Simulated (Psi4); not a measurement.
# ClF (chlorine monofluoride): PBE/cc-pVTZ

Aim: the energy change on altering one bond length of ClF (chlorine monofluoride) at PBE/cc-pVTZ, from 2 runs. 

Program for the calculation: Psi4 1.11.

1 further run of the same task is left out (it didn't finish).

**Measured values to compare with.**

From NIST CCCBDB, for the gas: dipole moment 0.88 D.

The results are compared with them further down.

## (1) The structure to begin with

The species is ClF (2 atoms), meant as a singlet with charge 0. As SMILES, `FCl`. The shape is that of a PBE0-D4/def2-TZVP optimisation.

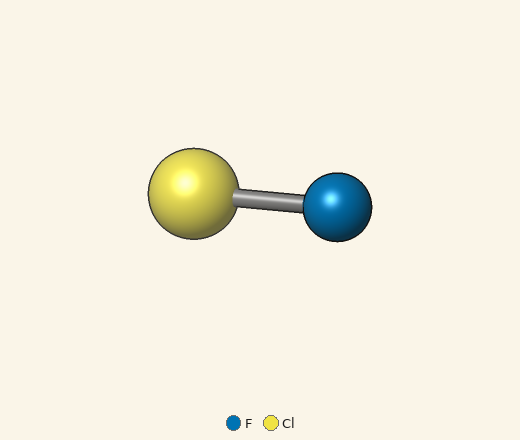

Viewed from a chosen angle; fluorine blue, chlorine yellow.

## (2) The energy at PBE/cc-pVTZ

clf.py reads:

```python
import psi4

psi4.set_memory('2200 MB')
psi4.set_num_threads(1)
psi4.core.set_output_file('output.dat', False)

mol = psi4.geometry("""
F
Cl 1 1.61967
units angstrom
symmetry c1
no_reorient
no_com
""")

psi4.set_options({
    'puream': True,
    'e_convergence': 1e-09,
    'd_convergence': 1e-08,
    'scf_type': 'pk',
    'dft_radial_points': 99,
    'dft_spherical_points': 590,
})

E, wfn = psi4.energy("pbe/cc-pVTZ", return_wfn=True)
psi4.oeprop(wfn, "QUADRUPOLE", "DIPOLE", "MAYER_INDICES", title="PBE")
print(f'pbe/cc-pVTZ energy: {E:.10f} Eh')
for k, v in sorted(psi4.core.scalar_variables().items()):
    print(f'{k:45s} {v:18.10f}')
```

The run is started by

```sh
python clf.py
```

output.dat, cut to the lines that bear on the results:

```text
[...]
  Running in c1 symmetry.
[...]
  Nuclear repulsion =   49.988030421326577
[...]
  Multiplicity = 1
[...]
  Nalpha       = 13
  Nbeta        = 13
[...]
    Number of basis functions: 64
[...]
   @RKS iter   1:  -559.71467441843686   -6.59027e-02   4.64116e-03 DIIS/ADIIS
[...]
   @RKS iter   9:  -559.73876998282674   -9.54969e-12   8.21992e-09 DIIS
[...]
    Orbital Energies [Eh]
    ---------------------
    Doubly Occupied:
       1A   -100.776224     2A    -24.309394     3A     -9.255127
       4A     -7.088196     5A     -7.066652     6A     -7.066652
       7A     -1.145656     8A     -0.760417     9A     -0.494768
      10A     -0.425562    11A     -0.425562    12A     -0.281443
      13A     -0.281443
[...]
  @RKS Final Energy:  -559.73876998282674
   => Energetics <=
    Nuclear Repulsion Energy =             49.9880304213265774
    One-Electron Energy =                -873.5228948662945641
    Two-Electron Energy =                 302.1483436522024704
    DFT Exchange-Correlation Energy =     -38.3522491900612792
    Empirical Dispersion Energy =           0.0000000000000000
    VV10 Nonlocal Energy =                  0.0000000000000000
    Total Energy =                       -559.7387699828267387
[...]
 Multipole Moments:
 ------------------------------------------------------------------------------------
     Multipole            Electronic (a.u.)      Nuclear  (a.u.)        Total (a.u.)
 ------------------------------------------------------------------------------------
 L = 1.  Multiply by 2.5417464519 to convert [e a0] to [Debye]
 Dipole X            :         -0.0000000            0.0000000           -0.0000000
 Dipole Y            :         -0.0000000            0.0000000           -0.0000000
 Dipole Z            :         -0.1649600            0.4680760            0.3031160
 Magnitude           :                                                    0.3031160
 L = 2.  Multiply by 1.3450342976 to convert [e a0^2] to [Debye ang]
 Quadrupole XX       :        -12.9086219            0.0000000          -12.9086219
 Quadrupole XY       :          0.0000000            0.0000000            0.0000000
[...]
```

The script printed:

```text
pbe/cc-pVTZ energy: -559.7387699828 Eh
CURRENT ENERGY                                   -559.7387699828
CURRENT REFERENCE ENERGY                         -559.7387699828
DD SOLVATION ENERGY                                 0.0000000000
DFT FUNCTIONAL TOTAL ENERGY                      -559.7387699828
DFT TOTAL ENERGY                                 -559.7387699828
DFT VV10 ENERGY                                     0.0000000000
DFT XC ENERGY                                     -38.3522491901
GRID ELECTRONS ALPHA                               13.0000001225
GRID ELECTRONS BETA                                13.0000001225
GRID ELECTRONS TOTAL                               26.0000002451
NUCLEAR REPULSION ENERGY                           49.9880304213
ONE-ELECTRON ENERGY                              -873.5228948663
PCM POLARIZATION ENERGY                             0.0000000000
PE ENERGY                                           0.0000000000
SCF ITERATION ENERGY                             -559.7387699828
SCF ITERATIONS                                      9.0000000000
SCF TOTAL ENERGY                                 -559.7387699828
TWO-ELECTRON ENERGY                               302.1483436522
XC GRID RADIAL POINTS                              99.0000000000
XC GRID SPHERICAL POINTS                          590.0000000000
XC GRID TOTAL POINTS                           109293.0000000000
```

Run time: 11 s. Hardware: 1 thread of Intel Xeon at 2.50GHz (Skylake/Cascade Lake), shared host; peak memory 0.63 GiB.

## (3) The distorted shape, same level

job.inp reads:

```
memory 2.2 GB

molecule m {
  0 1
  F      0.00000000     0.00000000    -0.85914509
  Cl     0.00000000     0.00000000     3.11986224
  units bohr
  symmetry c1
}

set {
  basis                cc-pVTZ
  puream               true
  e_convergence        1e-09
  d_convergence        1e-08
  scf_type             pk
  dft_radial_points    99
  dft_spherical_points 590
}

e, wfn = energy('pbe', return_wfn=True)
oeprop(wfn, 'MAYER_INDICES', 'LOWDIN_CHARGES', 'WIBERG_LOWDIN_INDICES')
print_variables()
```

The run is started by

```sh
psi4 -i job.inp -o job.out -n 1
```

job.out, cut to the lines that bear on the results:

```text
[...]
  Running in c1 symmetry.
[...]
  Nuclear repulsion =   38.451801494922101
[...]
  Multiplicity = 1
[...]
  Nalpha       = 13
  Nbeta        = 13
[...]
    Number of basis functions: 64
[...]
   @RKS iter   1:  -559.63812003652811   -2.73060e-01   6.00674e-03 DIIS/ADIIS
[...]
   @RKS iter  11:  -559.69280912998033   -4.24052e-11   2.14173e-09 DIIS
[...]
    Orbital Energies [Eh]
    ---------------------
    Doubly Occupied:
       1A   -100.799397     2A    -24.298817     3A     -9.275626
       4A     -7.109518     5A     -7.087417     6A     -7.087417
       7A     -1.057263     8A     -0.784388     9A     -0.439943
      10A     -0.365693    11A     -0.365693    12A     -0.318660
      13A     -0.318660
[...]
  @RKS Final Energy:  -559.69280912998033
   => Energetics <=
    Nuclear Repulsion Energy =             38.4518014949221012
    One-Electron Energy =                -850.5843889805867093
    Two-Electron Energy =                 290.6537149768467430
    DFT Exchange-Correlation Energy =     -38.2139366211624960
    Empirical Dispersion Energy =           0.0000000000000000
    VV10 Nonlocal Energy =                  0.0000000000000000
    Total Energy =                       -559.6928091299803327
[...]
 Multipole Moments:
 ------------------------------------------------------------------------------------
     Multipole            Electronic (a.u.)      Nuclear  (a.u.)        Total (a.u.)
 ------------------------------------------------------------------------------------
 L = 1.  Multiply by 2.5417464519 to convert [e a0] to [Debye]
 Dipole X            :         -0.0000000            0.0000000           -0.0000000
 Dipole Y            :         -0.0000000            0.0000000           -0.0000000
 Dipole Z            :          0.0169020            0.6085072            0.6254091
 Magnitude           :                                                    0.6254091
[...]
```

It took 11 s on 1 thread of Intel Xeon at 2.50GHz (Skylake/Cascade Lake), shared host; peak memory 0.62 GiB.

## (4) Summary of results

Level: PBE/cc-pVTZ.

| quantity | value |
| --- | --- |
| first shape: total energy | -559.73877 Eh |
| first shape: dipole moment | 0.77 D |
| first shape: HOMO energy | -7.66 eV |
| first shape: LUMO energy | -4.11 eV |
| first shape: HOMO–LUMO gap | 3.55 eV |
| distorted shape: total energy | -559.69281 Eh |
| distorted shape: dipole moment | 1.59 D |
| distorted shape: HOMO energy | -8.67 eV |
| distorted shape: LUMO energy | -7.77 eV |
| distorted shape: HOMO–LUMO gap | 0.90 eV |
| energy change with the F1–Cl2 bond stretched from 1.620 to 2.106 Å | 1.251 eV |

In words: With the F1–Cl2 bond stretched from 1.620 to 2.106 Å the energy rises by 1.25 eV (29 kcal/mol). The first shape isn't relaxed at this level, so the change isn't measured from a minimum. The measured dipole moment is 0.88 D (NIST CCCBDB); the computed value is 0.11 D (12 %) too low.
